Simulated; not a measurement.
# Rb2NaTiF6: a trial structure relaxed

Where does Rb2NaTiF6 go from the start given, structure listed in a database for this formula (Fm-3m, No. 225)?

Computed with an electronic-structure code (DFT PBEsol, scalar-relativistic, plane waves, PAW, unless a step's input says otherwise).

## Step 1: The structure to begin with

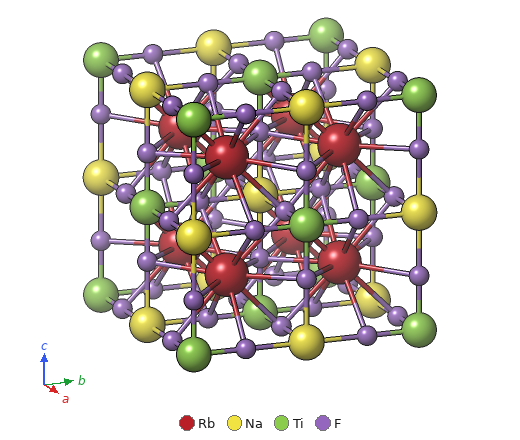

The starting structure, seen slightly off an axis (rubidium red, sodium yellow, titanium green, fluorine purple). Atoms on the faces are drawn again on the opposite ones. The cell drawn here is the conventional one.

As a file:

```cif
data_structure
_symmetry_space_group_name_H-M 'P 1'
_symmetry_Int_Tables_number 1
_cell_length_a 6.1273
_cell_length_b 6.1273
_cell_length_c 6.1273
_cell_angle_alpha 60.000
_cell_angle_beta 60.000
_cell_angle_gamma 60.000
_cell_volume 162.66
loop_
_atom_site_label
_atom_site_type_symbol
_atom_site_fract_x
_atom_site_fract_y
_atom_site_fract_z
_atom_site_occupancy
Rb1 Rb 0.75000 0.75000 0.75000 1
Rb2 Rb 0.25000 0.25000 0.25000 1
Na1 Na 0.50000 0.50000 0.50000 1
Ti1 Ti 0.00000 0.00000 0.00000 1
F1 F 0.76927 0.23073 0.23073 1
F2 F 0.23073 0.23073 0.76927 1
F3 F 0.23073 0.76927 0.76927 1
F4 F 0.23073 0.76927 0.23073 1
F5 F 0.76927 0.23073 0.76927 1
F6 F 0.76927 0.76927 0.23073 1
```

## Step 2: A first look at the start

input.yaml

```yaml
crystal:
  lattice:
    - [0.0, 4.332635, 4.332635]
    - [4.332635, 0.0, 4.332635]
    - [4.332635, 4.332635, 0.0]
  atoms:
    - { symbol: Rb, position: [0.75, 0.75, 0.75] }
    - { symbol: Rb, position: [0.25, 0.25, 0.25] }
    - { symbol: Na, position: [0.5, 0.5, 0.5] }
    - { symbol: Ti, position: [0.0, 0.0, 0.0], spin: 1.0 }
    - { symbol: F, position: [0.769268, 0.230732, 0.230732] }
    - { symbol: F, position: [0.230732, 0.230732, 0.769268] }
    - { symbol: F, position: [0.230732, 0.769268, 0.769268] }
    - { symbol: F, position: [0.230732, 0.769268, 0.230732] }
    - { symbol: F, position: [0.769268, 0.230732, 0.769268] }
    - { symbol: F, position: [0.769268, 0.769268, 0.230732] }
basis:
  ecutwfc: 420
kpoints:
  mp_grid: { grid: [4, 4, 4] }
hamiltonian:
  xc: pbesol
scf:
  occupations: { method: gaussian, width: 0.1 }
  lower_state_search: "off"
output:
  forces: true
  stress: true
  eigenvalues: true
  populations: true
magnetization:
  spin_polarized: true
```

Command:

```bash
dft run input.yaml --threads 1 --pin off --max-ram 2560MiB --backend cpu --events-out ev --progress --plain --runs-dir out
```

The program printed, shortened:

```text
Warning: RAYON_NUM_THREADS=1 ignored (pool sized by the plan → 1); use --threads N
[...]
Pseudopotentials: kind: paw
Pseudopotential: Rb, paw, valence charge 9, recommended cutoff 420 eV (normal), Rb.paw
Pseudopotential: Na, paw, valence charge 9, recommended cutoff 420 eV (normal), Na.paw
Pseudopotential: Ti, paw, valence charge 12, recommended cutoff 420 eV (normal), Ti.paw
Pseudopotential: F, paw, valence charge 7, recommended cutoff 420 eV (normal), F.paw
Functional definition: PBEsol
[...]
Crystal: 10 atoms, lattice volume = 162.662 Å³
Basis set: ecut = 420 eV, 3143 PW (Γ), exchange–correlation on 90×90×90 points (8 copies of the dense FFT grid, shifted against one another)
[...]
  atom   7  F      0.28269502     0.00000000    -0.00000000
  atom   8  F      0.00000000    -0.28269502    -0.00000000
[...]
--- Stress (GPa, compression-positive) ---
       -2.931921      -0.000000       0.000000
       -0.000000      -2.931921      -0.000000
        0.000000       0.000000      -2.931921
  P = ⅓ Tr σ = -2.9319 GPa (-29.319 kbar)
--- Band table (eV; the first three rows and the last of 16) ---
[...]
--- Löwdin populations: 10 sites ---
  site symbol       q [e]    m [muB]
     0     Rb      8.1447     0.0030
     1     Rb      8.1447     0.0030
     2     Na      8.2256    -0.0001
     3     Ti     10.6034     0.9607
     4      F      7.6017     0.0031
     5      F      7.6017     0.0031
     6      F      7.6017     0.0031
     7      F      7.6017     0.0031
     8      F      7.6017     0.0031
     9      F      7.6017     0.0031
  spilling = 0.003347 (of n_electrons = 81.000000)
```

It took 13 s on 1 thread of Arm Neoverse V2, shared host; peak memory 0.5 GiB.

Per atom:

```
atom  moment in the atom's sphere (μB)  Löwdin electrons
 Rb1                              0.00              8.14
 Rb2                              0.00              8.14
 Na3                              0.00              8.23
 Ti4                              0.71             10.60
  F5                              0.00              7.60
  F6                              0.00              7.60
  F7                              0.00              7.60
  F8                              0.00              7.60
  F9                              0.00              7.60
 F10                              0.00              7.60
```

The Löwdin counts miss 0.27 of the 81 electrons, which the atomic orbitals do not span, so they are no charges.

The probe gives pressure -2.9 GPa, largest force 0.28 eV/Å, gap on this mesh none (metal). The gap decides the next run's mesh: 8×8×8 points.

## Step 3: Full relaxation

input.yaml: that of step 2 with these lines changed.

```diff
@@ -9,3 +9,3 @@
     - { symbol: Na, position: [0.5, 0.5, 0.5] }
-    - { symbol: Ti, position: [0.0, 0.0, 0.0], spin: 1.0 }
+    - { symbol: Ti, position: [0.0, 0.0, 0.0], spin: 0.78 }
     - { symbol: F, position: [0.769268, 0.230732, 0.230732] }
@@ -19,3 +19,3 @@
 kpoints:
-  mp_grid: { grid: [4, 4, 4] }
+  mp_grid: { grid: [8, 8, 8] }
 hamiltonian:
@@ -24,3 +24,2 @@
   occupations: { method: gaussian, width: 0.1 }
-  lower_state_search: "off"
 output:
@@ -32 +31,6 @@
   spin_polarized: true
+relax:
+  adjacent_minimum: "off"
+  f_tol: 0.01
+  max_steps: 80
+  cell: { stress_tol: 0.05 }
```

Command:

```bash
dft run input.yaml --threads 1 --pin off --max-ram 2560MiB --backend cpu --events-out ev --progress --plain --runs-dir out
```

The program printed:

```text
Warning: RAYON_NUM_THREADS=1 ignored (pool sized by the plan → 1); use --threads N
Engine: dft, aarch64-unknown-linux-gnu
Pseudopotentials: kind: paw
Pseudopotential: Rb, paw, valence charge 9, recommended cutoff 420 eV (normal), Rb.paw
Pseudopotential: Na, paw, valence charge 9, recommended cutoff 420 eV (normal), Na.paw
Pseudopotential: Ti, paw, valence charge 12, recommended cutoff 420 eV (normal), Ti.paw
Pseudopotential: F, paw, valence charge 7, recommended cutoff 420 eV (normal), F.paw
Functional definition: PBEsol
  exchange = pbesol_x
  correlation = pbesol_c
Crystal: 10 atoms, lattice volume = 162.662 Å³
Basis set: ecut = 420 eV, 3143 PW (Γ), exchange–correlation on 90×90×90 points (8 copies of the dense FFT grid, shifted against one another)
Bands: 51, of which v1, the nominal top of the filled ones, is band 41 counted from 1 (40 counted from 0)
Symmetry: 48 space group operations
Space group: Fm-3m (ITA 225), of the structure as read, at distance tolerance 5.5e-5 Å
Magnetic group: BNS 225.116 (UNI 1618), of the structure as read, at distance tolerance 5.5e-5 Å
k-points: 29 of 512
Non-local potential: Rb, projectors of the file, l = 0: 3, l = 1: 2, l = 2: 2
Non-local potential: Na, projectors of the file, l = 0: 3, l = 1: 2, l = 2: 1
Non-local potential: Ti, projectors of the file, l = 0: 3, l = 1: 2, l = 2: 3, l = 3: 1
Non-local potential: F, projectors of the file, l = 0: 2, l = 1: 2, l = 2: 1
PAW form: soft (Blöchl's): semilocal exchange-correlation on the pseudo side does not see the compensation charge
PAW frozen core: Rb, regenerated for the run's functional, and the local potential with it (the file was generated under x = pbe(κ = 0.804, μ = 0.2195149727645171), c = pbe(β = 0.06672455060314922))
PAW frozen core: Na, regenerated for the run's functional, and the local potential with it (the file was generated under x = pbe(κ = 0.804, μ = 0.2195149727645171), c = pbe(β = 0.06672455060314922))
PAW frozen core: Ti, regenerated for the run's functional, and the local potential with it (the file was generated under x = pbe(κ = 0.804, μ = 0.2195149727645171), c = pbe(β = 0.06672455060314922))
PAW frozen core: F, regenerated for the run's functional, and the local potential with it (the file was generated under x = pbe(κ = 0.804, μ = 0.2195149727645171), c = pbe(β = 0.06672455060314922))
PAW one-centre angular grid: Rb, 110 points (default); XC on 64 Gauss nodes
PAW one-centre angular grid: Na, 110 points (default); XC on 64 Gauss nodes
PAW one-centre angular grid: Ti, 590 points (default); XC on 64 Gauss nodes
PAW one-centre angular grid: F, 110 points (default); XC on 64 Gauss nodes
Initial density: superposition of atomic densities (chi_scale 0.1, normalization cell, long waves kept (reshape's long-wave potential 0.01 eV rms))
Starting moments: Σ|m| = 0.78 μB on 1 of 10 sites
Initial wavefunctions: pseudopotential atomic-orbital guess
Functional: x = pbesol(κ = 0.804, μ = 0.12345679012345678), c = pbesol(β = 0.046)
SCF iter   1: F=—  HF=-15209.300976 eV  |F-HF|=—  |Δ(HF+E_count)|=         —  Δρ=8.13e-2 (↑8.13e-2 ↓7.79e-2)  dr2=3.46e1  dr2_m=9.61e-2  M=1.000 μB ∫|m|=1.019 μB  β_m=0.30  ethr=3.10e-3  ⟨swp⟩=7.2  Hψ=13079  notcnv=0  defer=33
Mixer restart at iter 1: flushing history
preconditioner: auto → Kerker (q_TF=auto, 2.429 Å⁻¹)  [metal: Δε(μ)=0.005 eV  Ē_g=9.813 eV  σ=0.100 eV  W_gap=0.03  n_scr=50 (ndim 8)  ℏωp=20.4 eV  f_vac=0.000  D(μ)=11.19/eV (n_scr^D=112)]
spin=Collinear: Kerker preconditioning applied to the charge; magnetization (m = ρ↑ − ρ↓) channel mixes plain (no charge-response kernel on spin).
SCF iter   2: F=—  HF=-15202.959886 eV  |F-HF|=—  |Δ(HF+E_count)|=    6.34e0  Δρ=3.30e-2 (↑3.30e-2 ↓3.07e-2)  dr2=7.81e0  dr2_m=4.14e-2  M=1.000 μB ∫|m|=1.020 μB  β_m=0.40  ethr=3.10e-3  ⟨swp⟩=3.2  Hψ=7227  notcnv=0  defer=185
SCF iter   3: F=—  HF=-15200.933573 eV  |F-HF|=—  |Δ(HF+E_count)|=    2.03e0  Δρ=1.33e-2 (↑1.33e-2 ↓1.27e-2)  dr2=1.80e0  dr2_m=7.27e-3  M=1.000 μB ∫|m|=1.029 μB  β_m=0.70  ethr=3.10e-3  ⟨swp⟩=3.0  Hψ=6011  notcnv=0  defer=187
SCF iter   4: F=—  HF=-15200.199932 eV  |F-HF|=—  |Δ(HF+E_count)|=   7.34e-1  Δρ=4.71e-3 (↑4.71e-3 ↓4.65e-3)  dr2=1.98e-1  dr2_m=1.77e-4  M=1.000 μB ∫|m|=1.043 μB  β_m=0.85  ethr=2.23e-3  ⟨swp⟩=3.0  Hψ=6026  notcnv=0  defer=218
SCF iter   5: F=—  HF=-15200.184715 eV  |F-HF|=—  |Δ(HF+E_count)|=         —  Δρ=1.66e-3 (↑1.66e-3 ↓1.60e-3)  dr2=2.31e-2  dr2_m=4.38e-5  M=1.000 μB ∫|m|=1.045 μB  β_m=0.85  ethr=2.45e-4  ⟨swp⟩=2.3  Hψ=5000  notcnv=0  defer=219
Mixer restart at iter 5: flushing history
SCF iter   6: F=—  HF=-15200.186827 eV  |F-HF|=—  |Δ(HF+E_count)|=   2.11e-3  Δρ=7.27e-4 (↑7.27e-4 ↓7.16e-4)  dr2=7.54e-3  dr2_m=1.47e-6  M=1.000 μB ∫|m|=1.045 μB  β_m=0.92  ethr=2.86e-5  ⟨swp⟩=2.0  Hψ=5618  notcnv=0  defer=219
SCF iter   7: F=—  HF=-15200.187417 eV  |F-HF|=—  |Δ(HF+E_count)|=   5.90e-4  Δρ=4.46e-4 (↑4.45e-4 ↓4.46e-4)  dr2=1.57e-3  dr2_m=5.39e-8  M=1.000 μB ∫|m|=1.046 μB  β_m=0.90  ethr=9.30e-6  ⟨swp⟩=2.1  Hψ=4831  notcnv=0  defer=219
SCF iter   8: F=—  HF=-15200.187087 eV  |F-HF|=—  |Δ(HF+E_count)|=   3.30e-4  Δρ=7.36e-5 (↑7.36e-5 ↓7.26e-5)  dr2=5.26e-5  dr2_m=1.67e-7  M=1.000 μB ∫|m|=1.046 μB  β_m=0.95  ethr=1.94e-6  ⟨swp⟩=2.1  Hψ=5382  notcnv=0  defer=209
SCF iter   9: F=—  HF=-15200.187058 eV  |F-HF|=—  |Δ(HF+E_count)|=   2.95e-5  Δρ=6.86e-5 (↑6.86e-5 ↓6.56e-5)  dr2=2.65e-5  dr2_m=1.43e-8  M=1.000 μB ∫|m|=1.046 μB  β_m=0.88  ethr=6.50e-8  ⟨swp⟩=2.0  Hψ=4596  notcnv=0  defer=209
SCF iter  10: F=—  HF=-15200.187058 eV  |F-HF|=—  |Δ(HF+E_count)|=   2.15e-9  Δρ=2.06e-5 (↑2.02e-5 ↓2.06e-5)  dr2=5.68e-6  dr2_m=4.83e-9  M=1.000 μB ∫|m|=1.046 μB  β_m=0.94  ethr=3.28e-8  ⟨swp⟩=2.0  Hψ=4085  notcnv=0  defer=209
SCF iter  11: F=—  HF=-15200.187059 eV  |F-HF|=—  |Δ(HF+E_count)|=   1.05e-6  Δρ=8.33e-6 (↑8.33e-6 ↓7.50e-6)  dr2=8.20e-7  dr2_m=8.35e-10  M=1.000 μB ∫|m|=1.046 μB  β_m=0.97  ethr=7.01e-9  ⟨swp⟩=2.0  Hψ=4087  notcnv=0  defer=209
SCF iter  12: F=—  HF=-15200.187059 eV  |F-HF|=—  |Δ(HF+E_count)|=   3.17e-7  Δρ=4.86e-6 (↑4.86e-6 ↓4.05e-6)  dr2=1.63e-7  dr2_m=1.51e-9  M=1.000 μB ∫|m|=1.046 μB  β_m=0.90  ethr=1.01e-9  ⟨swp⟩=2.0  Hψ=5167  notcnv=0  defer=209
SCF iter  13: F=-15200.187059 eV  HF=-15200.187059 eV  |F-HF|=1.60e-8  |Δ(HF+E_count)|=   2.25e-8  Δρ=1.14e-6 (↑1.12e-6 ↓1.14e-6)  dr2=2.96e-8  dr2_m=1.42e-11  M=1.000 μB ∫|m|=1.046 μB  ethr=1.23e-10  ⟨swp⟩=10.2  Hψ=12570  notcnv=0
SCF 1 converged in 13 iterations: F = -15200.187059 eV  dr2 = 2.96e-8
relax step   1: F+E_penalty+E_count = -15200.18705913 eV  Δ(F+E_penalty+E_count) = +0.000e0 eV  max|allowed force component| = 2.827e-1 eV/Å  Δτ_max = 0.0000 Å  P = -2.932 GPa  Ω = 162.662 Å³  (13 SCF iters, dr2 threshold 1.00e-7 eV, accepted)
[... from here on, the SCF cycles and remarks between the steps are left out ...]
relax step   2: F+E_penalty+E_count = -15200.26974060 eV  Δ(F+E_penalty+E_count) = -8.268e-2 eV  max|allowed force component| = 6.028e-2 eV/Å  Δτ_max = 0.0029 Å  P = -0.947 GPa  Ω = 157.042 Å³  energy of the carried Pulay correction = +1.670e-2 eV  (8 SCF iters, dr2 threshold 1.00e-6 eV, accepted)
relax step   3: F+E_penalty+E_count = -15200.28637077 eV  Δ(F+E_penalty+E_count) = -1.663e-2 eV  max|allowed force component| = 3.280e-3 eV/Å  Δτ_max = 0.0052 Å  P = +0.070 GPa  Ω = 154.042 Å³  energy of the carried Pulay correction = +2.585e-2 eV  (7 SCF iters, dr2 threshold 1.00e-6 eV, accepted)
relax step   4: F+E_penalty+E_count = -15200.28575659 eV  Δ(F+E_penalty+E_count) = +6.142e-4 eV  max|allowed force component| = 9.629e-5 eV/Å  Δτ_max = 0.0004 Å  P = -0.002 GPa  Ω = 154.254 Å³  energy of the carried Pulay correction = +2.520e-2 eV  (7 SCF iters, dr2 threshold 1.22e-8 eV, accepted)
relax step   5: F+E_penalty+E_count = -15200.26799547 eV  Δ(F+E_penalty+E_count) = +1.776e-2 eV  max|allowed force component| = 2.690e-4 eV/Å  Δτ_max = 0.0000 Å  P = -0.262 GPa  Ω = 154.254 Å³  stress off target by 2.62e-1 GPa  SCF on the basis re-selected at this cell (its energy is not comparable with the rows above)  (8 SCF iters)
relax step   6: F+E_penalty+E_count = -15200.27136905 eV  Δ(F+E_penalty+E_count) = -3.374e-3 eV  max|allowed force component| = 2.812e-3 eV/Å  Δτ_max = 0.0027 Å  P = -0.007 GPa  Ω = 153.375 Å³  energy of the carried Pulay correction = +2.656e-3 eV  (6 SCF iters, dr2 threshold 1.71e-7 eV, accepted)
relax step   7: F+E_penalty+E_count = -15200.26885734 eV  Δ(F+E_penalty+E_count) = +2.512e-3 eV  max|allowed force component| = 2.856e-3 eV/Å  Δτ_max = 0.0000 Å  P = -0.028 GPa  Ω = 153.375 Å³  stress off target by 2.82e-2 GPa  SCF on the basis re-selected at this cell (its energy is not comparable with the rows above)  (7 SCF iters)
basis re-selected at this cell: Δ(F+E_penalty+E_count) = +2.512e-3 eV, ΔP = -0.021 GPa vs the last step (what re-selecting the basis moved, of the pressure what is left beyond the Pulay correction that the steps carried, after the strain that the cell walked since its last selection, with what the two solves' SCF thresholds leave and, on support functions, any second-order correction that the steps lacked; it is no measure of the basis error at this ecutwfc). This SCF's stress stands 2.82e-2 GPa from its target on what of the cell is left free (relax.cell.stress_tol is 5.00e-2 GPa) and its largest allowed force component is 2.86e-3 eV/Å (relax.f_tol is 1.00e-2 eV/Å): within both
SCF converged after 7 iterations
Magnetization: 1.0000 μB (41.0000 up, 40.0000 down)
Absolute magnetization: 1.0449 μB (∫|ρ↑−ρ↓|, with the PAW one-centre terms)
Spin contamination: 0.0030 ħ² per cell (⟨S²⟩ above its minimum at these occupations)
Per-site moments (μB) at R_I (Å): [(0.0007621460218138368, 1.240844072657269), (0.0007621460218137856, 1.2408440726572698), (-0.0001101857573425633, 0.9396396984180754), (0.6981233882139115, 0.8128885017454445), (0.003643310137118853, 0.8128885017454445), (0.0036433101371188183, 0.8128885017454446), (0.003643310137118827, 0.812888501745445), (0.0036433101371186787, 0.8128885017454445), (0.0036433101371187897, 0.812888501745445), (0.0036433101371187524, 0.812888501745445)]
Free energy (F): -15200.268857 eV
Harris-Foulkes:  -15200.268857 eV  (|F-HF|=2.91e-11)
Internal energy: -15200.198914 eV  (E = F + TS)
E sigma→0 (E₀):  -15200.233886 eV
Entropy (-TS):   -0.069944 eV (-6.994 meV/atom)
Fermi energy:    7.980894 eV
--- Per-component energies (eV) ---
  E_band       = -737.487502
  E_kinetic    = 2018.371478
  E_local      = -7168.887072  (includes V_loc(G=0)·N_el)
  E_nonlocal   = 917.026371
  E_hartree    = 2615.392217
  E_xc         = -868.314320
  E_vxc        = -1055.977961  (∫ρ·V_xc dr)
  E_paw        = -7575.561371  (= ΣΔE_a)
  E_vpaw       = -678.816866  (= ΣTr[D̂ρ^β])
  E_aug_tail   = 0.012212  (compensation charges beyond the density's cutoff)
  E_ewald      = -5138.934504
  E_core_change = 0.696075  (= ΣΔE_core)
  E_smearing   = -0.069944  (= −TS)
  E_closure    = -0.000000  (closes the sum)
  Σ components = -15200.268857   (vs F -15200.268857, Δ=0.00e0)
--- Forces (eV/Å), atoms counted from 1 ---
  atom   1  Rb    -0.00000000    -0.00000000    -0.00000000
  atom   2  Rb     0.00000000     0.00000000     0.00000000
  atom   3  Na     0.00000000    -0.00000000     0.00000000
  atom   4  Ti    -0.00000000     0.00000000     0.00000000
  atom   5  F     -0.00285647     0.00000000     0.00000000
  atom   6  F      0.00000000     0.00000000    -0.00285647
  atom   7  F      0.00285647    -0.00000000    -0.00000000
  atom   8  F      0.00000000    -0.00285647     0.00000000
  atom   9  F     -0.00000000     0.00285647    -0.00000000
  atom  10  F      0.00000000    -0.00000000     0.00285647
  max |Σ_I F_I| component: 3.45e-18 eV/Å
--- Stress (GPa, compression-positive) ---
       -0.028195      -0.000000      -0.000000
       -0.000000      -0.028195      -0.000000
       -0.000000      -0.000000      -0.028195
  P = ⅓ Tr σ = -0.0282 GPa (-0.282 kbar)
--- Band table (eV; the first three rows and the last of 58) ---
  k-point 0 ↑: bands = ["-50.9414", "-44.3219", "-27.4371", "-27.4371", "-27.4371", "-20.1188", "-20.0299", "-17.3658", "-17.0986", "-17.0986", "-17.0986", "-17.0881", "-17.0881", "-16.2305", "-16.2305", "-16.2305", "-4.5176", "-4.5176", "-4.5176", "-4.2186", "-4.2186", "-4.2186", "-0.3908", "0.3289", "0.3289", "0.7084", "0.7084", "0.7084", "0.7570", "0.7570", "0.7570", "1.6262", "1.6262", "1.6262", "1.9306", "1.9306", "1.9306", "2.1603", "2.1603", "2.1603", "7.9446", "7.9446", "7.9446", "9.3393", "10.4991", "10.4991", "11.8220", "11.8220", "12.3148", "12.3148", "12.3148"]
[... 3 lines left out ...]
--- Relaxed structure (5 steps of the walk, 5 accepted, 2 SCFs on fresh bases) ---
  F+E_penalty+E_count = -15200.26885734 eV   max|allowed force component| = 2.856e-3 eV/Å   (the final SCF, on the basis selected at the relaxed cell)
  cell:  # Å, volume = 153.3745 Å³
    - [2.8343006583030296e-34, 4.248553212517625, 4.248553212517625]
    - [4.248553212517625, 2.388455675414949e-34, 4.248553212517625]
    - [4.248553212517625, 4.248553212517625, 7.006136545231436e-34]
  atoms:
    - { symbol: Rb, position: [0.7499999999999999, 0.7499999999999999, 0.7499999999999999] }
    - { symbol: Rb, position: [0.25, 0.25, 0.25] }
    - { symbol: Na, position: [0.5, 0.5, 0.5] }
    - { symbol: Ti, position: [1.376324557381399e-20, -1.251204143074002e-20, 1.0009633144592345e-20] }
    - { symbol: F, position: [0.7680811921686631, 0.2319188078313369, 0.2319188078313369] }
    - { symbol: F, position: [0.23191880783133692, 0.23191880783133692, 0.7680811921686631] }
    - { symbol: F, position: [0.231918807831337, 0.768081192168663, 0.768081192168663] }
    - { symbol: F, position: [0.2319188078313369, 0.7680811921686631, 0.2319188078313369] }
    - { symbol: F, position: [0.768081192168663, 0.231918807831337, 0.768081192168663] }
    - { symbol: F, position: [0.768081192168663, 0.768081192168663, 0.231918807831337] }
--- Löwdin populations: 10 sites ---
  site symbol       q [e]    m [muB]
     0     Rb      8.1432     0.0033
     1     Rb      8.1432     0.0033
     2     Na      8.2319    -0.0001
     3     Ti     10.6316     0.9530
     4      F      7.5963     0.0040
     5      F      7.5963     0.0040
     6      F      7.5963     0.0040
     7      F      7.5963     0.0040
     8      F      7.5963     0.0040
     9      F      7.5963     0.0040
  spilling = 0.003364 (of n_electrons = 81.000000)
```

It took 4 min on 1 thread of Arm Neoverse V2, shared host; peak memory 0.69 GiB.

Step by step:

| step | energy from step 1 (eV/cell) | largest force component (eV/Å) | pressure (GPa) | volume (Å³) |
| --- | --- | --- | --- | --- |
| 1 | 0.0000 | 0.2827 | -2.93 | 162.66 |
| 2 | -0.0827 | 0.0603 | -0.95 | 157.04 |
| 3 | -0.0993 | 0.0033 | 0.07 | 154.04 |
| 4 | -0.0987 | 0.0001 | 0.00 | 154.25 |
| 5 | -0.0809 | 0.0003 | -0.26 | 154.25 |
| 6 | -0.0843 | 0.0028 | -0.01 | 153.37 |
| 7 | -0.0818 | 0.0029 | -0.03 | 153.37 |

Step 1 is the start. Steps 5, 7 each repeat the geometry before them on a plane-wave basis chosen anew, so the energy can jump there without any move.

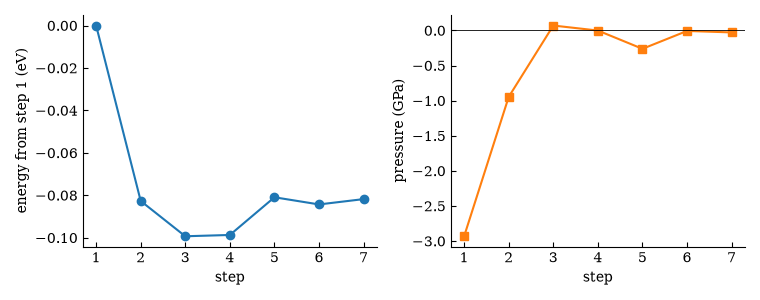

Energy and pressure along the relaxation.

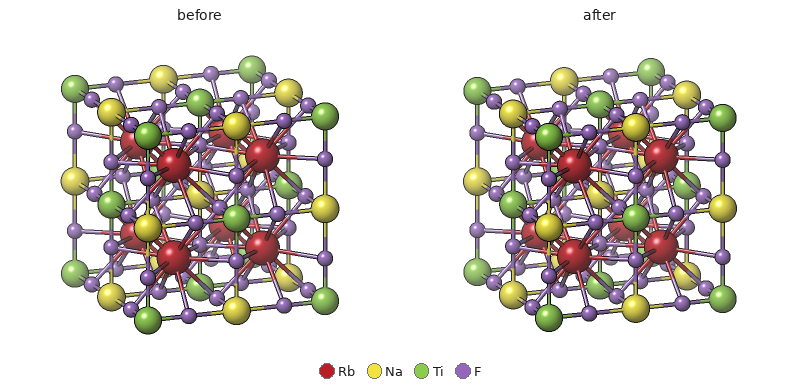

The structure before (left) and after (right) the relaxation, drawn at the same scale.

Lengths and angles in the start's conventional setting:

|  | before | after | change |
| --- | --- | --- | --- |
| a (Å) | 8.665 | 8.497 | -1.9 % |
| b (Å) | 8.665 | 8.497 | -1.9 % |
| c (Å) | 8.665 | 8.497 | -1.9 % |
| volume (Å³/atom) | 16.27 | 15.34 | -5.7 % |
| shortest distance (Å) | 1.999 | 1.971 | -1.4 % |
| space group (0.01 Å) | Fm-3m | Fm-3m | same |

Forces and stress were held to the start's 48 operations: a distortion of lower symmetry was not tested.

By site:

```
atom  moment in the atom's sphere (μB)  Löwdin electrons
 Rb1                              0.00              8.14
 Rb2                              0.00              8.14
 Na3                              0.00              8.23
 Ti4                              0.70             10.63
  F5                              0.00              7.60
  F6                              0.00              7.60
  F7                              0.00              7.60
  F8                              0.00              7.60
  F9                              0.00              7.60
 F10                              0.00              7.60
```

The Löwdin counts miss 0.27 of the 81 electrons, which the atomic orbitals do not span, so they are no charges.

[end of part 1 of 2]
